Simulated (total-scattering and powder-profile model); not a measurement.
# Ripples and resolution in the pair distribution function of NiS

Millerite (NiS), trigonal, space group R3m (No. 160), with a = 9.619 Å and c = 3.150 Å. G(r) was computed from the structure for X-rays, with the data cut at Q = 8 and 16 Å⁻¹.

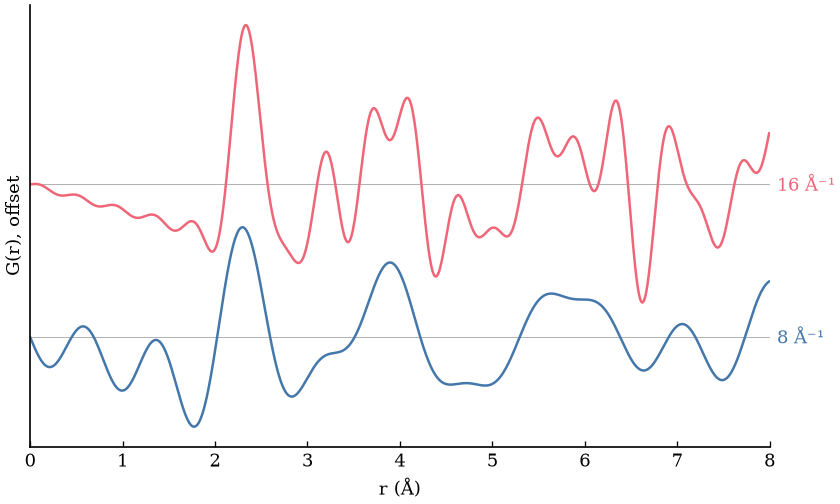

Two distances can be told apart only if they differ by about π/Q_max, which is 0.39 Å at 8 Å⁻¹ and 0.20 Å at 16 Å⁻¹. The cut also leaves ripples around every peak, with a period of about 2π/Q_max, 0.79 Å in the lowest curve. They are no distances, though they look like small peaks.
